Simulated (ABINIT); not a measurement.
# TlBr (Pm-3m): G0W0 in ABINIT against the bands in the screening, part 2 of 2

Wanted: the cheapest bands in the screening that holds the gap of TlBr (Pm-3m).

ABINIT 10.8.3; PBE and many-body steps on it, plane waves. Known limits of the many-body steps: not at the basis limit; exchange with frozen shells missing; no spin-orbit coupling; coarse k mesh.

So far. Step 2 (Screening, 4×4×4 mesh, 18 bands, screening to 195.9 eV): Local fields lower ε∞ by 13 %. On a Γ-centred mesh this coarse the value itself is usually too large, while a short band sum pulls it down. Step 5 (42 bands): The gap on the mesh goes from 1.86 eV to 2.72 eV, a correction of +0.85 eV.

## (6) Screening, 4×4×4 mesh, 153 bands, screening to 195.9 eV

This step: RPA screening on PBE, plane waves, norm-conserving pseudopotentials.

Input file run.abi:

```
acell 3*1.0 Angstrom
rprim 
  3.980000000000 0.000000000000 0.000000000000
  0.000000000000 3.980000000000 0.000000000000
  0.000000000000 0.000000000000 3.980000000000
ntypat 2
znucl 81 35
natom 2
typat 1 2
xred 
  0.000000000000 0.000000000000 0.000000000000
  0.500000000000 0.500000000000 0.500000000000
pp_dirpath "pseudos"
pseudos "Tl.upf, Br.upf"
ecut 27
ngkpt 4 4 4
nshiftk 1
shiftk 0 0 0
kptopt 1
chksymbreak 0
istwfk *1
occopt 1
irdwfk 1
optdriver 3
nband 153
ecuteps 7.2
inclvkb 2
awtr 1
symchi 1
indata_prefix "in"
outdata_prefix "out"
tmpdata_prefix "tmp"
```

Command:

```
$ OMP_NUM_THREADS=1 mpirun -n 4 abinit run.abi > log
```

What it wrote:

```text
.Version 10.8.3 of ABINIT. v10.8.2 released Aug 2026.

 Symmetries : space group Pm -3 m (#221); Bravais cP (primitive cubic)
[... echo of the input left out ...]
== DATASET  1 ==================================================================
-   mpi_nproc: 4, omp_nthreads: 1 (-1 if OMP is not activated)

--- !DatasetInfo
iteration_state: {dtset: 1, }
dimensions: {natom: 2, nkpt: 10, mband: 153, nsppol: 1, nspinor: 1, nspden: 1, mpw: 2897, }
cutoff_energies: {ecut:  27.0, pawecutdg:  -1.0, }
[...]
--------------------------------------------------------------------------------
[... chi0 elements left out ...]
 For q-point:  0.000010 0.000020 0.000030
  dielectric constant =   6.5279
  dielectric constant without local fields =   7.7052

  Average fulfillment of the sum rule on Im[epsilon] for q-point    1 :    108.42  [%]
[... wings left out ...]
  q-point number  2        q = ( 0.250000, 0.000000, 0.000000) [r.l.u.]
--------------------------------------------------------------------------------
[... chi0 elements left out ...]
  Average fulfillment of the sum rule on Im[epsilon] for q-point    2 :    135.88  [%]

 [... 8 further q-points ...]
```

It took 40 s on 4 MPI ranks of AMD EPYC 7R13 (Zen 3), shared host; peak memory 1 GiB; 2.6 min of CPU time.

Numbers from this step:

- ε∞ with local fields, on this mesh, along the program's q direction: 6.528
- the same without local fields: 7.705
- plasma frequency: 20.91 eV
- plane waves in the screening matrix: 389

## (7) 153 bands

This step: G0W0 on PBE, plane waves, norm-conserving pseudopotentials.

Changes to run.abi since step 6:

```diff
@@ -23,8 +23,17 @@
 irdwfk 1
-optdriver 3
+optdriver 4
 nband 153
+gwcalctyp 0
+ecutsigx 27
+symsigma 1
+nkptgw 2
+kptgw 
+  0.5000000000 0.0000000000 0.0000000000
+  0.0000000000 0.0000000000 0.0000000000
+bdgw 
+  8 13
+  8 12
 ecuteps 7.2
-inclvkb 2
-awtr 1
-symchi 1
+irdscr 1
+ppmodel 1
 indata_prefix "in"
```

What it wrote:

```text
.Version 10.8.3 of ABINIT. v10.8.2 released Aug 2026.

 Symmetries : space group Pm -3 m (#221); Bravais cP (primitive cubic)
[... echo of the input left out ...]
== DATASET  1 ==================================================================
-   mpi_nproc: 4, omp_nthreads: 1 (-1 if OMP is not activated)

--- !DatasetInfo
iteration_state: {dtset: 1, }
dimensions: {natom: 2, nkpt: 10, mband: 153, nsppol: 1, nspinor: 1, nspden: 1, mpw: 2897, }
cutoff_energies: {ecut:  27.0, pawecutdg:  -1.0, }
[...]
Band     E0 <VxcDFT>   SigX SigC(E0)      Z dSigC/dE  Sig(E)    E-E0       E
[...]
11   9.211  -8.096  -3.650  -3.992   0.818  -0.222  -7.725   0.371   9.582
       12   9.211  -8.096  -3.650  -3.992   0.818  -0.222  -7.725   0.371   9.582

== END DATASET(S) ==============================================================
================================================================================

 -outvars: echo values of variables after computation  --------
           etotal      0.0000000000E+00
            nband         153
             nkpt          10
          spgroup         221
 [... the other variables as echoed above ...]

 Calculation completed.
```

It took 40 s on 4 MPI ranks; peak memory 1.3 GiB; 2.6 min of CPU time.

This step gave:

```yaml
g0w0_gap_on_the_points_computed: 2.83 eV
starting_gap_on_the_mesh: 1.863 eV
k_of_the_valence_top: 0.5, 0, 0
k_of_the_conduction_bottom: 0.5, 0, 0
least_direct_g0w0_gap_on_the_computed_points: 2.83 eV
```

Against the run before, the gap moves by +0.113 eV.

## (8) Screening, 4×4×4 mesh, 341 bands, screening to 195.9 eV

This step: RPA screening on PBE, plane waves, norm-conserving pseudopotentials.

Changes to run.abi since step 7:

```diff
@@ -23,17 +23,8 @@
 irdwfk 1
-optdriver 4
-nband 153
-gwcalctyp 0
-ecutsigx 27
-symsigma 1
-nkptgw 2
-kptgw 
-  0.5000000000 0.0000000000 0.0000000000
-  0.0000000000 0.0000000000 0.0000000000
-bdgw 
-  8 13
-  8 12
+optdriver 3
+nband 341
 ecuteps 7.2
-irdscr 1
-ppmodel 1
+inclvkb 2
+awtr 1
+symchi 1
 indata_prefix "in"
```

What it wrote:

```text
.Version 10.8.3 of ABINIT. v10.8.2 released Aug 2026.

 Symmetries : space group Pm -3 m (#221); Bravais cP (primitive cubic)
[... echo of the input left out ...]
== DATASET  1 ==================================================================
-   mpi_nproc: 4, omp_nthreads: 1 (-1 if OMP is not activated)

--- !DatasetInfo
iteration_state: {dtset: 1, }
dimensions: {natom: 2, nkpt: 10, mband: 341, nsppol: 1, nspinor: 1, nspden: 1, mpw: 2897, }
cutoff_energies: {ecut:  27.0, pawecutdg:  -1.0, }
[...]
--------------------------------------------------------------------------------
[... chi0 elements left out ...]
 For q-point:  0.000010 0.000020 0.000030
  dielectric constant =   6.5308
  dielectric constant without local fields =   7.7107

  Average fulfillment of the sum rule on Im[epsilon] for q-point    1 :    136.02  [%]
[... wings left out ...]
  q-point number  2        q = ( 0.250000, 0.000000, 0.000000) [r.l.u.]
--------------------------------------------------------------------------------
[... chi0 elements left out ...]
  Average fulfillment of the sum rule on Im[epsilon] for q-point    2 :    158.63  [%]

 [... 8 further q-points ...]
```

Elapsed: 89 s, on 4 MPI ranks; peak memory 1.8 GiB; 5.9 min of CPU time.

Numbers from this step:

```
ε∞ with local fields, on this mesh, along the program's q direction : 6.531
the same without local fields                                       : 7.711
plasma frequency                                                    : 20.91 eV
plane waves in the screening matrix                                 : 389
```

## (9) 341 bands

This step: G0W0 on PBE, plane waves, norm-conserving pseudopotentials.

Changes to run.abi since step 8:

```diff
@@ -23,8 +23,17 @@
 irdwfk 1
-optdriver 3
-nband 341
+optdriver 4
+nband 153
+gwcalctyp 0
+ecutsigx 27
+symsigma 1
+nkptgw 2
+kptgw 
+  0.5000000000 0.0000000000 0.0000000000
+  0.0000000000 0.0000000000 0.0000000000
+bdgw 
+  8 13
+  8 12
 ecuteps 7.2
-inclvkb 2
-awtr 1
-symchi 1
+irdscr 1
+ppmodel 1
 indata_prefix "in"
```

What it wrote:

```text
.Version 10.8.3 of ABINIT. v10.8.2 released Aug 2026.

 Symmetries : space group Pm -3 m (#221); Bravais cP (primitive cubic)
[... echo of the input left out ...]
== DATASET  1 ==================================================================
-   mpi_nproc: 4, omp_nthreads: 1 (-1 if OMP is not activated)

--- !DatasetInfo
iteration_state: {dtset: 1, }
dimensions: {natom: 2, nkpt: 10, mband: 153, nsppol: 1, nspinor: 1, nspden: 1, mpw: 2897, }
cutoff_energies: {ecut:  27.0, pawecutdg:  -1.0, }
[...]
Band     E0 <VxcDFT>   SigX SigC(E0)      Z dSigC/dE  Sig(E)    E-E0       E
[...]
11   9.211  -8.096  -3.650  -4.017   0.819  -0.221  -7.745   0.351   9.561
       12   9.211  -8.096  -3.650  -4.017   0.819  -0.221  -7.745   0.351   9.561

== END DATASET(S) ==============================================================
================================================================================

 -outvars: echo values of variables after computation  --------
           etotal      0.0000000000E+00
            nband         153
             nkpt          10
          spgroup         221
 [... the other variables as echoed above ...]

 Calculation completed.
```

The job ended after 40 s (4 MPI ranks; peak memory 1.3 GiB; 2.7 min of CPU time).

This step gave:

- G0W0 gap on the points computed: 2.846 eV
- starting gap on the mesh: 1.863 eV
- k of the valence top: 0.5, 0, 0
- k of the conduction bottom: 0.5, 0, 0
- least direct G0W0 gap on the computed points: 2.846 eV

Against the run before, the gap moves by +0.016 eV.

## (10) The runs together

Times are wall times on 4 MPI ranks of AMD EPYC 7R13 (Zen 3), shared host, good to a factor of about two. A run's time includes the screening step that it read.

```
      run   mesh  bands  screening cutoff (eV)  DFT gap (eV)  gap on the mesh (eV)  direct (eV)  ε∞ used     time
 18 bands  4×4×4    153                  195.9         1.863                 2.694        2.694     6.43     45 s
 42 bands  4×4×4    153                  195.9         1.863                 2.717        2.717     6.50     51 s
153 bands  4×4×4    153                  195.9         1.863                 2.830        2.830     6.53     80 s
341 bands  4×4×4    153                  195.9         1.863                 2.846        2.846     6.53  2.2 min
```

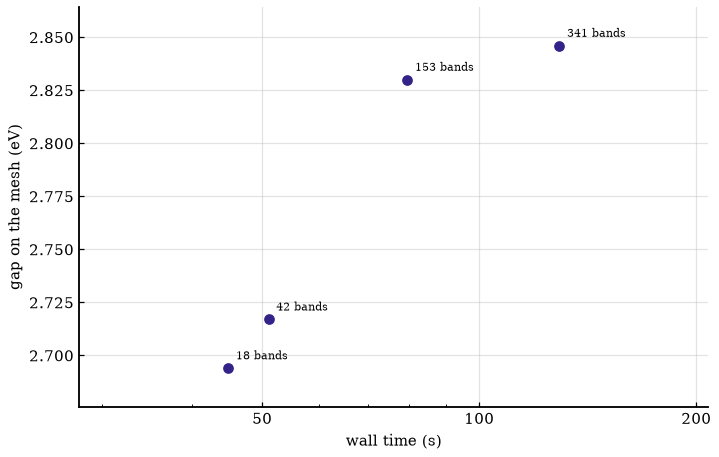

Result against wall time.

## (11) What came out

```
18 bands     : 2.694 eV
42 bands     : 2.717 eV
153 bands    : 2.830 eV
341 bands    : 2.846 eV
known limits : not at the basis limit; exchange with frozen shells missing; no spin-orbit coupling; coarse k mesh
```

**Reading.** The setting moved: bands in the screening. From 18 bands to 341 bands the gap moves by +0.15 eV, for 2.9 times the time. The last step still moves it by +0.016 eV. Bands and screening cutoff are coupled, so a series along one setting does not show full convergence. Bands and cutoff are finite, so the gap is not at the basis limit. The miss can reach some tenths of an eV and take either sign; the mesh is an error of its own. In the G0W0 runs levels were corrected at 2 k points alone, so a gap called «on the mesh» is the least over those, and an edge elsewhere would be missed. The 4×4×4 mesh is coarse for this cell, which bears on the long-range parts of exchange and screening. Where an edge is built on 6p states of lead, bismuth or thallium, scalar-relativistic gaps usually stand too wide, by a few tenths to over one eV. The norm-conserving file of at least one element keeps a d shell over frozen s and p shells of the same row. Exchange with those shells is missing from the self-energy, an error of 0.3 to 0.9 eV in cases checked, whose sign depends on which edge lies on those atoms. The many-body steps are scalar-relativistic: spin-orbit coupling is not in them.

[Paths, hosts, dates, memory and timing lines, banners, echoed tables and standing remarks are left out of the program output.]

[Logs are printed without paths, hosts, clocks, repeated set-up lines and the standing remarks that a program may print on its own settings, such as how far it seeks lower states.]

[Runs of the session that timed out or met a known fault of the program may be left out.]

[Hosts, paths, dates, database ids (printed as entryN), source tags and the programs' standing remarks are cut or masked in the printed files.]

[G0W0 gaps are taken among the corrected bands and points alone; a level outside them can change the order at an edge.]

[Where the unnamed code stands beside ABINIT at settings called matched, ABINIT's density can come from a denser mesh and the files from another edition; pairs whose starting gaps differed by over 0.03 eV were left out, so agreement reads better than it is.]
